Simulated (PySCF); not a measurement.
**M06-L/cc-pVTZ run of HBr (SMILES Br)**

What is the vertical singlet–triplet gap of HBr at M06-L/cc-pVTZ? The job is set up through a Python script.

The calculation is run with PySCF 2.14.0.

8 further runs of the same task are left out: 8 set aside as unsound or not needed.

**The experiment to reproduce.**

From NIST CCCBDB, for the gas: dipole moment 0.83 D.

The results are compared with them further down.

## Step 1: The structure to begin with

HBr: 2 atoms, total charge 0, spin state singlet. SMILES: `Br`. The coordinates come from a PBE0-D4/def2-TZVP relaxation.

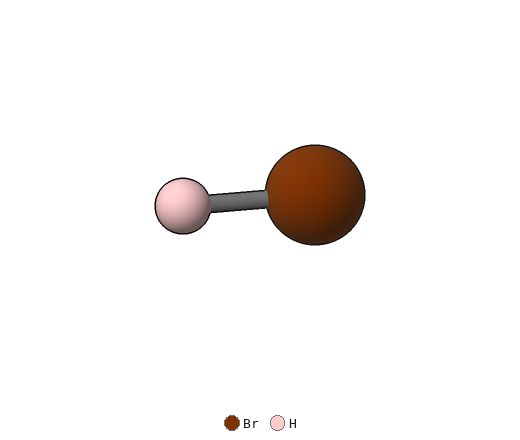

The structure, seen from a chosen angle (bromine brown, hydrogen pink).

## Step 2: The energy at M06-L/cc-pVTZ

Contents of job.py:

```python
from pyscf import gto, dft

mol = gto.Mole()
mol.atom = '''
Br    -1.139921     0.411885    -0.576461
H      1.139921    -0.411885     0.576461
'''
mol.basis = 'cc-pvtz'
mol.max_memory = 1860
mol.unit = 'bohr'
mol.verbose = 4
mol.charge = 0
mol.build()

mf = dft.RKS(mol)
mf.xc = 'm06-l'
mf.conv_tol = 1e-10
mf.grids.level = 5
mf.kernel()
if not mf.converged:
    mf = mf.newton().run(mf.mo_coeff, mf.mo_occ)

e_final = mf.e_tot
print('E(%s) = %.9f' % ('M06-L', e_final))
```

Run with:

```
$ OMP_NUM_THREADS=1 python job.py
```

What it wrote:

```text
PySCF version 2.14.0

[INPUT] num. atoms = 2
[INPUT] num. electrons = 36
[INPUT] charge = 0
[INPUT] spin (= nelec alpha-beta = 2S) = 0
[INPUT] symmetry False subgroup None
[INPUT] Mole.unit = bohr
[INPUT] Symbol           X                Y                Z      unit          X                Y                Z       unit  Magmom
[INPUT]  1 Br    -0.603220215449   0.217960155520  -0.305050024184 AA   -1.139921000000   0.411885000000  -0.576461000000 Bohr   0.0
[INPUT]  2 H      0.603220215449  -0.217960155520   0.305050024184 AA    1.139921000000  -0.411885000000   0.576461000000 Bohr   0.0

nuclear repulsion = 13.0387455874709
number of shells = 16
number of NR pGTOs = 127
number of NR cGTOs = 57
basis = cc-pvtz
ecp = {}

******** <class 'pyscf.dft.rks.RKS'> ********
method = RKS
initial guess = minao
damping factor = 0
level_shift factor = 0
DIIS = <class 'pyscf.scf.diis.CDIIS'>
diis_start_cycle = 1
diis_space = 8
diis_damp = 0
SCF conv_tol = 1e-10
SCF conv_tol_grad = None
SCF max_cycles = 50
direct_scf = True
direct_scf_tol = 1e-13
XC library pyscf.dft.libxc version 7.0.0
    S. Lehtola, C. Steigemann, M. J.T. Oliveira, and M. A.L. Marques.,  SoftwareX 7, 1–5 (2018)
XC functionals = m06-l
    Y. Zhao and D. G. Truhlar.,  Theor. Chem. Acc. 120, 215 (2008)
radial grids:
    Treutler-Ahlrichs [JCP 102, 346 (1995); DOI:10.1063/1.469408] (M4) radial grids

becke partition: Becke, JCP 88, 2547 (1988); DOI:10.1063/1.454033
pruning grids: <function nwchem_prune>
grids dens level: 5
symmetrized grids: False
atomic radii adjust function: <function treutler_atomic_radii_adjust>
small_rho_cutoff = 0
Set gradient conv threshold to 1e-05
Initial guess from minao.
tot grids = 68280
init E= -2573.65562752098
  HOMO = -0.300478408416067  LUMO = -0.0269328314341806  gap/eV = 7.44355
cycle= 1 E= -2574.70316696817  delta_E= -1.05  |g|= 0.168  |ddm|= 1.01
  HOMO = -0.26936308130587  LUMO = -0.0208904314609848  gap/eV = 6.76129
cycle= 2 E= -2574.70490771174  delta_E= -0.00174  |g|= 0.096  |ddm|= 0.207
  HOMO = -0.280584821430738  LUMO = -0.0164522725266636  gap/eV = 7.18741
cycle= 3 E= -2574.70710723019  delta_E= -0.0022  |g|= 0.0401  |ddm|= 0.103
  HOMO = -0.278587596398879  LUMO = -0.0175015978583009  gap/eV = 7.10451
cycle= 4 E= -2574.70757090798  delta_E= -0.000464  |g|= 0.00229  |ddm|= 0.0278
  HOMO = -0.278945092432468  LUMO = -0.0175483059851693  gap/eV = 7.11297
cycle= 5 E= -2574.70757145126  delta_E= -5.43e-07  |g|= 0.0011  |ddm|= 0.00255
  HOMO = -0.278691645534544  LUMO = -0.0174051419149235  gap/eV = 7.10997
cycle= 6 E= -2574.70757167136  delta_E= -2.2e-07  |g|= 0.000133  |ddm|= 0.000853
  HOMO = -0.278704001664993  LUMO = -0.017401118858138  gap/eV = 7.11041
cycle= 7 E= -2574.70757167537  delta_E= -4.02e-09  |g|= 1.79e-05  |ddm|= 0.000157
  HOMO = -0.278699115129841  LUMO = -0.0173979040269829  gap/eV = 7.11037
cycle= 8 E= -2574.70757167545  delta_E= -7.64e-11  |g|= 2.78e-06  |ddm|= 3.52e-05
  HOMO = -0.278698166746929  LUMO = -0.0173977194552286  gap/eV = 7.11035
Extra cycle  E= -2574.70757167543  delta_E= 1.64e-11  |g|= 2.46e-06  |ddm|= 4.93e-06
converged SCF energy = -2574.70757167543
E(M06-L) = -2574.707571675
```

Wall time 4.5 s (1 thread of Arm Neoverse V2, shared host); peak memory 0.3 GiB.

## Step 3: The triplet

Contents of input.py:

```python
from pyscf import gto, dft

molecule = gto.Mole()
molecule.atom = [
    ('Br', (-0.603220, 0.217960, -0.305050)),
    ('H', (0.603220, -0.217960, 0.305050)),
]
molecule.basis = 'cc-pvtz'
molecule.spin = 2
molecule.verbose = 4
molecule.charge = 0
molecule.max_memory = 1860
molecule.build()

mf = dft.UKS(molecule, xc='m06-l')
mf.grids.level = 5
mf.conv_tol = 1e-10
mf.kernel()
if not mf.converged:
    mf = mf.newton().run(mf.mo_coeff, mf.mo_occ)

energy = mf.e_tot
print('Final energy', energy)
```

Run with:

```
$ OMP_NUM_THREADS=1 python input.py
```

What it wrote:

```text
PySCF version 2.14.0

[INPUT] num. atoms = 2
[INPUT] num. electrons = 36
[INPUT] charge = 0
[INPUT] spin (= nelec alpha-beta = 2S) = 2
[INPUT] symmetry False subgroup None
[INPUT] Mole.unit = angstrom
[INPUT] Symbol           X                Y                Z      unit          X                Y                Z       unit  Magmom
[INPUT]  1 Br    -0.603220000000   0.217960000000  -0.305050000000 AA   -1.139920592860   0.411884706110  -0.576460954299 Bohr   0.0
[INPUT]  2 H      0.603220000000  -0.217960000000   0.305050000000 AA    1.139920592860  -0.411884706110   0.576460954299 Bohr   0.0

nuclear repulsion = 13.0387500136477
number of shells = 16
number of NR pGTOs = 127
number of NR cGTOs = 57
basis = cc-pvtz
ecp = {}

******** <class 'pyscf.dft.uks.UKS'> ********
method = UKS
initial guess = minao
damping factor = 0
level_shift factor = 0
DIIS = <class 'pyscf.scf.diis.CDIIS'>
diis_start_cycle = 1
diis_space = 8
diis_damp = 0
SCF conv_tol = 1e-10
SCF conv_tol_grad = None
SCF max_cycles = 50
direct_scf = True
direct_scf_tol = 1e-13
number electrons alpha = 19  beta = 17
XC library pyscf.dft.libxc version 7.0.0
    S. Lehtola, C. Steigemann, M. J.T. Oliveira, and M. A.L. Marques.,  SoftwareX 7, 1–5 (2018)
XC functionals = m06-l
    Y. Zhao and D. G. Truhlar.,  Theor. Chem. Acc. 120, 215 (2008)
radial grids:
    Treutler-Ahlrichs [JCP 102, 346 (1995); DOI:10.1063/1.469408] (M4) radial grids

becke partition: Becke, JCP 88, 2547 (1988); DOI:10.1063/1.454033
pruning grids: <function nwchem_prune>
grids dens level: 5
symmetrized grids: False
atomic radii adjust function: <function treutler_atomic_radii_adjust>
small_rho_cutoff = 0
Set gradient conv threshold to 1e-05
tot grids = 68280
init E= -2573.65562776064
[... the frontier-level lines of each cycle are left out ...]



cycle= 1 E= -2574.45658872516  delta_E= -0.801  |g|= 0.201  |ddm|= 2.61


cycle= 2 E= -2574.46620085507  delta_E= -0.00961  |g|= 0.166  |ddm|= 0.317


cycle= 3 E= -2574.47436898035  delta_E= -0.00817  |g|= 0.0151  |ddm|= 0.276


cycle= 4 E= -2574.47449020898  delta_E= -0.000121  |g|= 0.00561  |ddm|= 0.0297


cycle= 5 E= -2574.47450645511  delta_E= -1.62e-05  |g|= 0.00195  |ddm|= 0.0152


cycle= 6 E= -2574.47450884837  delta_E= -2.39e-06  |g|= 0.000253  |ddm|= 0.00412


cycle= 7 E= -2574.47450889797  delta_E= -4.96e-08  |g|= 4.2e-05  |ddm|= 0.000867


cycle= 8 E= -2574.47450889978  delta_E= -1.81e-09  |g|= 1.18e-05  |ddm|= 0.000321


cycle= 9 E= -2574.47450889993  delta_E= -1.49e-10  |g|= 2.37e-06  |ddm|= 4.28e-05


cycle= 10 E= -2574.47450889994  delta_E= -1.59e-11  |g|= 6.66e-07  |ddm|= 2.15e-05


Extra cycle  E= -2574.47450889993  delta_E= 1.14e-11  |g|= 5.91e-07  |ddm|= 3.32e-06
converged SCF energy = -2574.47450889993  <S^2> = 2.0054195  2S+1 = 3.0036109
Final energy -2574.474508899932
```

It took 9.3 s on 1 thread of Arm Neoverse V2, shared host; peak memory 0.32 GiB.

## Step 4: Summary of results

Level: M06-L/cc-pVTZ.

| quantity | value |
| --- | --- |
| singlet: total energy | -2574.70757 Eh |
| singlet: dipole moment | 0.89 D |
| singlet: HOMO energy | -7.58 eV |
| singlet: LUMO energy | -0.47 eV |
| singlet: HOMO–LUMO gap | 7.11 eV |
| triplet: total energy | -2574.47451 Eh |
| triplet: dipole moment | 1.33 D |
| triplet: HOMO energy (highest over α and β) | -1.88 eV |
| triplet: ⟨S²⟩ | 2.005 |
| vertical energy of the triplet above the singlet | 6.342 eV |

What this shows: At this shape the triplet lies 6.34 eV (146 kcal/mol) above the singlet. At M06-L/cc-pVTZ: The measured dipole moment is 0.83 D (NIST CCCBDB); the computed value is 0.06 D (7 %) too high.
